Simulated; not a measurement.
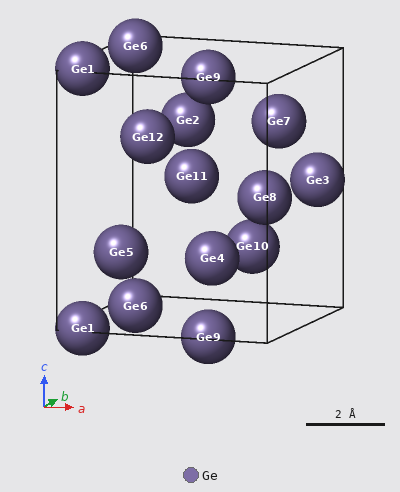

Fig. 1: The starting structure (spheres-only view of the cell of the calculation, seen slightly off an axis; atoms are numbered from 1 in the order of the input).

## Run report: Ge, geometry relaxation (part 1 of 2)

The run: geometry relaxation of Ge (P4₃2₁2, 12 atoms in the cell). Method and program: DFT, PBE, plane-wave PAW, default files, scalar-relativistic, frozen cores, no spin polarisation.

Its volume is 0.94 times that of the source entry. It belongs to a series of runs on one base structure; here: volume scaled by 0.94, ions relaxed. Figures and captions count atoms from 1; the log counts them from 0 in places.

**Output**
```
Warning: output.stress: scf.convergence.dr2_threshold = 1e-7 eV (the SCF's general default) is looser than the 1.2e-9 eV advised for a printed stress (1e-10 eV for each atom of the cell: 12). What an SCF threshold leaves in a stress goes as its square root, and in the free energy as the threshold itself, and one threshold admits the most on a small cell: of the crystals measured, under no hybrid functional and no lock of the moments, on runs that ended without the residual-converged pass, on stresses that held no estimate of that error, the worst erred by over 100 MPa in a component at 1e-7 eV an atom and by under 5 at 1e-10. Every solve of this run answers to scf.convergence.dr2_threshold, and the tensor of one is reported: a single SCF on the reported geometry and on this run's grids (its basis.xc_grid and basis.ecutrho_ratio typed), with scf.convergence.dr2_threshold at 1.2e-9 eV or tighter, prints it and tightens no other solve. Else set scf.convergence.dr2_threshold to 1.2e-9 eV or tighter. The threshold is an SCF's pass mark: one that does not reach it within its budget of iterations ends unconverged, or closes short of it on a stop that the run arms, and scf.convergence.dr2_threshold's page says what that costs each kind of run
Engine: dft, x86_64-unknown-linux-gnu
Pseudopotentials: kind: paw
Pseudopotential: Ge, paw, valence charge 14, recommended cutoff 420 eV (normal), Ge.paw
Functional definition: PBE
  parameter kappa = 0.804
  parameter beta = 0.06672455060314922
  exchange = pbe_x(kappa = kappa, mu = beta*pi^2/3)
  correlation = pbe_c(beta = beta)
Crystal: 12 atoms, lattice volume = 230.724 Å³
Basis set: ecut = 420 eV, 4523 PW (Γ), exchange–correlation on 80×80×96 points (8 copies of the dense FFT grid, shifted against one another)
Bands: 101, of which v1, the nominal top of the filled ones, is band 84 counted from 1 (83 counted from 0)
Symmetry: 8 space group operations
Space group: P43212 (ITA 96), of the structure as read, at distance tolerance 6.1e-5 Å
k-points: 60 of 448 (time reversal used)
Non-local potential: Ge, projectors of the file, l = 0: 2, l = 1: 2, l = 2: 3, l = 3: 1
PAW form: soft (Blöchl's): semilocal exchange-correlation on the pseudo side does not see the compensation charge
PAW one-centre angular grid: Ge, 590 points (default); XC on 64 Gauss nodes
Initial density: superposition of atomic densities (neutral atoms: chi_scale 0, normalization atom), corrected by the library's trained network
Initial wavefunctions: pseudopotential atomic-orbital guess
Functional: x = pbe(κ = 0.804, μ = 0.2195149727645171), c = pbe(β = 0.06672455060314922)
SCF iter   1: F=—  HF=-51537.471444 eV  |F-HF|=—  |Δ(HF+E_count)|=         —  Δρ=1.77e-3  dr2=5.37e-3  ethr=1.77e-3  ⟨swp⟩=6.0  Hψ=21710  notcnv=0  defer=6
preconditioner: auto → Resta (q_TF=auto, 2.588 Å⁻¹)  ε∞=3.0  [insulator: Δε(μ)=0.748 eV  Ē_g=22.590 eV  σ=0.020 eV  W_gap=1.00  n_scr=80 (ndim 8)  ℏωp=31.7 eV  f_vac=0.000  D(μ)=0.00/eV (n_scr^D=0)  ε∞_Penn≈3.0]
SCF iter   2: F=—  HF=-51537.466493 eV  |F-HF|=—  |Δ(HF+E_count)|=   4.95e-3  Δρ=1.03e-3  dr2=1.78e-3  ethr=3.20e-6  ⟨swp⟩=2.0  Hψ=10969  notcnv=0  defer=379
SCF iter   3: F=—  HF=-51537.467000 eV  |F-HF|=—  |Δ(HF+E_count)|=   5.08e-4  Δρ=4.45e-4  dr2=3.18e-4  ethr=1.06e-6  ⟨swp⟩=2.0  Hψ=10445  notcnv=0  defer=379
SCF iter   4: F=—  HF=-51537.466921 eV  |F-HF|=—  |Δ(HF+E_count)|=   7.95e-5  Δρ=1.52e-4  dr2=3.38e-5  ethr=1.90e-7  ⟨swp⟩=2.0  Hψ=10447  notcnv=0  defer=379
iter 5 did not close the SCF: its close was put off for the readings that it lacked (scf_convergence_deferred on its scf_iter line)
SCF iter   5: F=-51537.466893 eV  HF=-51537.466894 eV  |F-HF|=4.43e-7  |Δ(HF+E_count)|=   2.71e-5  Δρ=1.78e-5  dr2=5.14e-7  ethr=2.01e-8  ⟨swp⟩=2.0  Hψ=10447  notcnv=0  defer=379
SCF iter   6: F=-51537.466894 eV  HF=-51537.466894 eV  |F-HF|=1.71e-7  |Δ(HF+E_count)|=   1.27e-7  Δρ=7.62e-6  dr2=7.42e-8  ethr=3.06e-10  ⟨swp⟩=6.0  Hψ=35297  notcnv=0
SCF 1 converged in 6 iterations: F = -51537.466894 eV  dr2 = 7.42e-8
  greatest PAW one-centre occupation: 0.998 electrons in one spin orbital (limit 2), on the Ge atom at site 1 (counted from 0), in its partial waves of l = 2
relax step   1: F+E_penalty+E_count = -51537.46689359 eV  Δ(F+E_penalty+E_count) = +0.000e0 eV  max|allowed force component| = 1.676e-1 eV/Å  Δτ_max = 0.0000 Å  (6 SCF iters, dr2 threshold 1.00e-5 eV, accepted)
Initial density: handed on by an earlier stage of this run
Initial wavefunctions: those handed on with the density
iter 1 solved again at ethr=9.10e-6 eV; its pass at ethr=3.10e-3 eV (dr2=1.53e-2 eV) is discarded
SCF iter   1: F=—  HF=-51537.505856 eV  |F-HF|=—  |Δ(HF+E_count)|=         —  Δρ=3.68e-3  dr2=1.54e-2  ethr=9.10e-6  ⟨swp⟩=2.0  Hψ=18934  notcnv=0  defer=643
preconditioner: auto → Resta (q_TF=auto, 2.588 Å⁻¹)  ε∞=3.0  [insulator: Δε(μ)=0.651 eV  Ē_g=22.548 eV  σ=0.020 eV  W_gap=1.00  n_scr=80 (ndim 8)  ℏωp=31.7 eV  f_vac=0.000  D(μ)=0.00/eV (n_scr^D=0)  ε∞_Penn≈3.0]
SCF iter   2: F=—  HF=-51537.504721 eV  |F-HF|=—  |Δ(HF+E_count)|=   1.13e-3  Δρ=1.96e-3  dr2=4.17e-3  ethr=9.10e-6  ⟨swp⟩=2.0  Hψ=5925  notcnv=0  defer=643
SCF iter   3: F=—  HF=-51537.504677 eV  |F-HF|=—  |Δ(HF+E_count)|=   4.39e-5  Δρ=1.78e-4  dr2=5.58e-5  ethr=2.48e-6  ⟨swp⟩=2.0  Hψ=6446  notcnv=0  defer=643
SCF iter   4: F=—  HF=-51537.504778 eV  |F-HF|=—  |Δ(HF+E_count)|=   1.01e-4  Δρ=6.15e-5  dr2=7.40e-6  ethr=3.32e-8  ⟨swp⟩=2.0  Hψ=10457  notcnv=0  defer=643
SCF iter   5: F=-51537.504771 eV  HF=-51537.504771 eV  |F-HF|=4.35e-7  |Δ(HF+E_count)|=   7.51e-6  Δρ=2.00e-5  dr2=5.24e-7  ethr=1.04e-9  ⟨swp⟩=8.0  Hψ=47568  notcnv=0
SCF 2 converged in 5 iterations: F = -51537.504771 eV  dr2 = 5.24e-7
  greatest PAW one-centre occupation: 0.998 electrons in one spin orbital (limit 2), on the Ge atom at site 0 (counted from 0), in its partial waves of l = 2
relax step   2: F+E_penalty+E_count = -51537.50477128 eV  Δ(F+E_penalty+E_count) = -3.788e-2 eV  max|allowed force component| = 2.724e-2 eV/Å  Δτ_max = 0.0515 Å  (5 SCF iters, dr2 threshold 1.75e-6 eV, accepted)
SCF iter   1: F=—  HF=-51537.506326 eV  |F-HF|=—  |Δ(HF+E_count)|=         —  Δρ=8.04e-4  dr2=6.77e-4  ethr=4.86e-6  ⟨swp⟩=3.8  Hψ=10476  notcnv=0  defer=643
preconditioner: auto → Resta (q_TF=auto, 2.588 Å⁻¹)  ε∞=3.0  [insulator: Δε(μ)=0.628 eV  Ē_g=22.543 eV  σ=0.020 eV  W_gap=1.00  n_scr=80 (ndim 8)  ℏωp=31.7 eV  f_vac=0.000  D(μ)=0.00/eV (n_scr^D=0)  ε∞_Penn≈3.0]
SCF iter   2: F=—  HF=-51537.506296 eV  |F-HF|=—  |Δ(HF+E_count)|=   2.95e-5  Δρ=4.32e-4  dr2=1.97e-4  ethr=4.03e-7  ⟨swp⟩=1.0  Hψ=7020  notcnv=0  defer=643
SCF iter   3: F=—  HF=-51537.506295 eV  |F-HF|=—  |Δ(HF+E_count)|=   8.48e-7  Δρ=3.35e-5  dr2=2.05e-6  ethr=1.17e-7  ⟨swp⟩=2.0  Hψ=6374  notcnv=0  defer=643
SCF iter   4: F=—  HF=-51537.506440 eV  |F-HF|=—  |Δ(HF+E_count)|=   1.44e-4  Δρ=9.41e-6  dr2=1.16e-7  ethr=1.22e-9  ⟨swp⟩=2.0  Hψ=10457  notcnv=0  defer=643
SCF iter   5: F=-51537.506440 eV  HF=-51537.506440 eV  |F-HF|=1.26e-9  |Δ(HF+E_count)|=   1.12e-7  Δρ=3.39e-6  dr2=2.00e-8  ethr=5.95e-11  ⟨swp⟩=7.2  Hψ=36617  notcnv=0
SCF 3 converged in 5 iterations: F = -51537.506440 eV  dr2 = 2.00e-8
  greatest PAW one-centre occupation: 0.998 electrons in one spin orbital (limit 2), on the Ge atom at site 2 (counted from 0), in its partial waves of l = 2
relax step   3: F+E_penalty+E_count = -51537.50643977 eV  Δ(F+E_penalty+E_count) = -1.668e-3 eV  max|allowed force component| = 6.243e-3 eV/Å  Δτ_max = 0.0117 Å  (5 SCF iters, accepted)
```

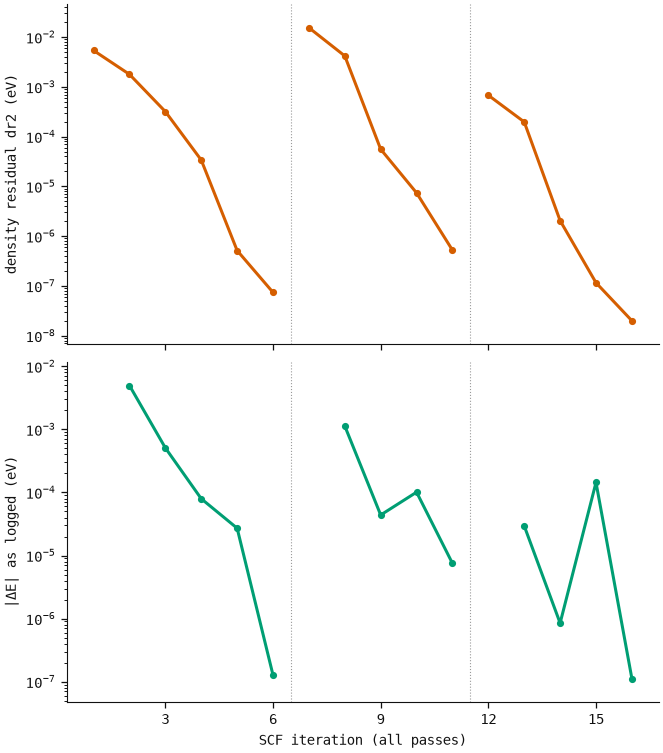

Fig. 2: Convergence of the self-consistent field: density residual dr2 and size of the energy change against the SCF iteration. The dotted lines part the SCF passes of the relaxation: geometry steps, rejected trials and re-solves on a re-selected basis. The passes take 6, 5 and 5 iterations.

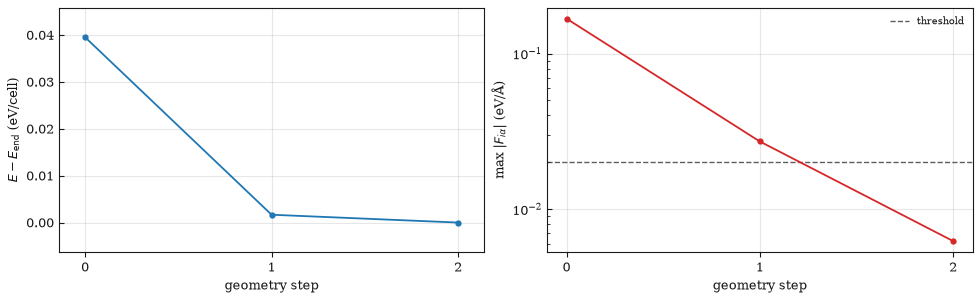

Fig. 3: Progress of the relaxation, step by step (the first geometry is step 0 here and step 1 in the log).

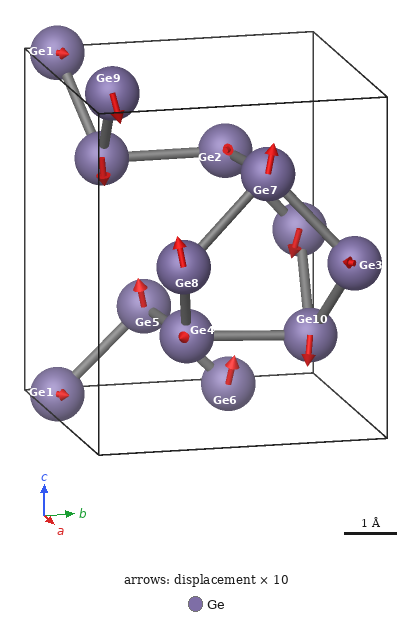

Fig. 4: The starting structure with the displacements as red arrows, magnified 10 times (ball-and-stick view of the cell of the calculation, seen slightly off an axis). The largest moves, 0.063 Å, are those of 8 atoms (Ge5, Ge6, Ge7, Ge8 and others). The cell doesn't change. Distances before and after: Ge1–Ge12 2.451 → 2.471 Å, Ge10–Ge11 2.466 → 2.483 Å, Ge1–Ge6 2.438 → 2.450 Å. Among the angles that change: Ge5–Ge1–Ge6 128.3° → 125.7°, Ge5–Ge1–Ge12 105.4° → 107.9°. The space group stays P4_32_12 (No. 96). After 2 geometry steps the energy has fallen by 39.5 meV per cell of the calculation. The largest force component goes from 0.17 to 0.0062 eV/Å. (Atoms are counted from 1 in the order of the input.)

```
NSCF: frozen V_eff on 60 k-points
the band table was solved once a step of the walk had ended and its energy, with any forces and stress, was formed, with the checks that follow a solve (25072 applications of the Hamiltonian). They found nothing against the state; the energy, forces and stress were not computed again (output.eigenvalues in the input reference)
SCF converged after 5 iterations
Free energy (F): -51537.506440 eV
Harris-Foulkes:  -51537.506440 eV  (|F-HF|=1.26e-9)
Internal energy: -51537.506440 eV  (E = F + TS)
E sigma→0 (E₀):  -51537.506440 eV
Fermi energy:    10.535717 eV
--- Per-component energies (eV) ---
  E_band       = -1435.229712
  E_kinetic    = 1344.123498
  E_local      = -26986.683106  (includes V_loc(G=0)·N_el)
  E_nonlocal   = 5016.450043
  E_hartree    = 11856.424753
  E_xc         = -912.128962
  E_vxc        = -782.340914  (∫ρ·V_xc dr)
  E_paw        = -24230.136565  (= ΣΔE_a)
  E_vpaw       = -3739.643931  (= ΣTr[D̂ρ^β])
  E_aug_tail   = 0.003834  (compensation charges beyond the density's cutoff)
  E_ewald      = -17625.559936
  E_smearing   = -0.000000  (= −TS)
  E_closure    = -0.000000  (closes the sum)
  Σ components = -51537.506440   (vs F -51537.506440, Δ=0.00e0)
--- Forces (eV/Å), atoms counted from 1 ---
  atom   1  Ge     0.00304045     0.00304045     0.00000000
  atom   2  Ge    -0.00304045     0.00304045    -0.00000000
  atom   3  Ge    -0.00304045    -0.00304045     0.00000000
  atom   4  Ge     0.00304045    -0.00304045    -0.00000000
  atom   5  Ge     0.00215920    -0.00624342    -0.00166673
  atom   6  Ge     0.00624342     0.00215920    -0.00166673
  atom   7  Ge    -0.00215920     0.00624342    -0.00166673
  atom   8  Ge    -0.00624342    -0.00215920    -0.00166673
  atom   9  Ge     0.00215920     0.00624342     0.00166673
  atom  10  Ge     0.00624342    -0.00215920     0.00166673
  atom  11  Ge    -0.00215920    -0.00624342     0.00166673
  atom  12  Ge    -0.00624342     0.00215920     0.00166673
  max |Σ_I F_I| component: 5.03e-17 eV/Å
--- Stress (GPa, compression-positive) ---
        8.253771       0.000000       0.000000
        0.000000       8.253771       0.000000
        0.000000       0.000000       6.411356
  P = ⅓ Tr σ = 7.6396 GPa (76.396 kbar)
--- PAW observables at the nuclei: V_zz in 10²¹ V/m², potentials from the cell's mean, atoms counted from 1 ---
  atom   1  Ge V_zz =    +3.999889   η = 0.8945   by run symmetry: allowed   C_q = -18.9565 MHz
            electrostatic potential = -4323.961167 V   contact ρ = none
  atom   2  Ge V_zz =    +3.999889   η = 0.8945   by run symmetry: allowed   C_q = -18.9565 MHz
            electrostatic potential = -4323.961167 V   contact ρ = none
  atom   3  Ge V_zz =    +3.999889   η = 0.8945   by run symmetry: allowed   C_q = -18.9565 MHz
            electrostatic potential = -4323.961167 V   contact ρ = none
  atom   4  Ge V_zz =    +3.999889   η = 0.8945   by run symmetry: allowed   C_q = -18.9565 MHz
            electrostatic potential = -4323.961167 V   contact ρ = none
  atom   5  Ge V_zz =    +6.222797   η = 0.9093   by run symmetry: allowed   C_q = -29.4914 MHz
            electrostatic potential = -4323.924886 V   contact ρ = none
  atom   6  Ge V_zz =    +6.222797   η = 0.9093   by run symmetry: allowed   C_q = -29.4914 MHz
            electrostatic potential = -4323.924886 V   contact ρ = none
  atom   7  Ge V_zz =    +6.222797   η = 0.9093   by run symmetry: allowed   C_q = -29.4914 MHz
            electrostatic potential = -4323.924886 V   contact ρ = none
  atom   8  Ge V_zz =    +6.222797   η = 0.9093   by run symmetry: allowed   C_q = -29.4914 MHz
            electrostatic potential = -4323.924886 V   contact ρ = none
  atom   9  Ge V_zz =    +6.222797   η = 0.9093   by run symmetry: allowed   C_q = -29.4914 MHz
            electrostatic potential = -4323.924886 V   contact ρ = none
  atom  10  Ge V_zz =    +6.222797   η = 0.9093   by run symmetry: allowed   C_q = -29.4914 MHz
            electrostatic potential = -4323.924886 V   contact ρ = none
  atom  11  Ge V_zz =    +6.222797   η = 0.9093   by run symmetry: allowed   C_q = -29.4914 MHz
            electrostatic potential = -4323.924886 V   contact ρ = none
  atom  12  Ge V_zz =    +6.222797   η = 0.9093   by run symmetry: allowed   C_q = -29.4914 MHz
            electrostatic potential = -4323.924886 V   contact ρ = none
--- Band table (eV; the first three rows and the last of 60) ---
  k-point 0: bands = ["-14.1920", "-14.1636", "-14.1636", "-14.1460", "-14.1448", "-14.1448", "-14.1263", "-14.1239", "-14.1147", "-14.1136", "-14.1120", "-14.1120", "-14.1088", "-14.0764", "-14.0680", "-14.0669", "-14.0669", "-14.0372", "-14.0342", "-14.0342", "-14.0288", "-14.0288", "-14.0203", "-14.0179", "-13.9983", "-13.9935", "-13.9927", "-13.9927", "-13.9825", "-13.9693", "-13.9693", "-13.9650", "-13.9607", "-13.9415", "-13.9415", "-13.9298", "-13.9282", "-13.9271", "-13.9271", "-13.9252", "-13.9217", "-13.8942", "-13.8942", "-13.8930", "-13.8723", "-13.8723", "-13.8569", "-13.8569", "-13.8525", "-13.8483", "-13.8428", "-13.8226", "-13.8181", "-13.8181", "-13.8073", "-13.8068", "-13.8058", "-13.7755", "-13.7755", "-13.7618", "-2.7422", "-0.0376", "-0.0376", "0.9139", "1.2786", "1.2786", "1.4953", "3.7978", "4.4115", "4.4115", "4.5458", "4.8687", "5.9942", "6.3690", "6.3690", "6.4530", "6.9303", "7.0806", "7.0806", "8.4640", "9.0725", "9.1083", "9.1083", "9.9167", "11.6261", "11.9968", "11.9968", "12.6879", "13.1899", "14.0529", "14.1854", "14.5758", "14.5758", "14.7213", "15.2191", "15.2191", "16.5524", "16.5848", "17.0210", "17.0210", "17.0919"]
  k-point 1: bands = ["-14.1923", "-14.1730", "-14.1543", "-14.1451", "-14.1447", "-14.1434", "-14.1293", "-14.1216", "-14.1201", "-14.1167", "-14.1160", "-14.1086", "-14.0993", "-14.0742", "-14.0665", "-14.0663", "-14.0651", "-14.0386", "-14.0371", "-14.0343", "-14.0290", "-14.0256", "-14.0210", "-14.0200", "-14.0009", "-13.9997", "-13.9910", "-13.9909", "-13.9794", "-13.9747", "-13.9707", "-13.9647", "-13.9585", "-13.9424", "-13.9374", "-13.9348", "-13.9277", "-13.9277", "-13.9238", "-13.9221", "-13.9216", "-13.8977", "-13.8928", "-13.8900", "-13.8794", "-13.8649", "-13.8588", "-13.8543", "-13.8542", "-13.8493", "-13.8447", "-13.8241", "-13.8180", "-13.8163", "-13.8114", "-13.8071", "-13.7993", "-13.7778", "-13.7732", "-13.7624", "-2.6823", "-0.6848", "0.5752", "0.9244", "1.1141", "1.5243", "1.5862", "3.5096", "4.0703", "4.6389", "4.6828", "4.7769", "5.7906", "5.9105", "6.6996", "6.8412", "7.2121", "7.2224", "7.4294", "8.2675", "8.7557", "9.0312", "9.2861", "9.5196", "11.9383", "12.0556", "12.3370", "12.8854", "13.1928", "13.4186", "13.5582", "13.6805", "14.2770", "14.7184", "16.0095", "16.1228", "16.1525", "16.5804", "16.8881", "17.3112", "17.4131"]
```

Run time: the run behind this (12 atoms in its input) needed 62 s (wall time) on 4 threads of Intel Xeon Platinum 8488C (Sapphire Rapids), with a peak memory of 1.7 GiB. Launch command: `dft run input.yaml --threads 4 --pin off --max-ram 8192MiB --backend cpu --events-out ev --progress --plain --runs-dir out`. The host was shared with other jobs. The program was a development build.
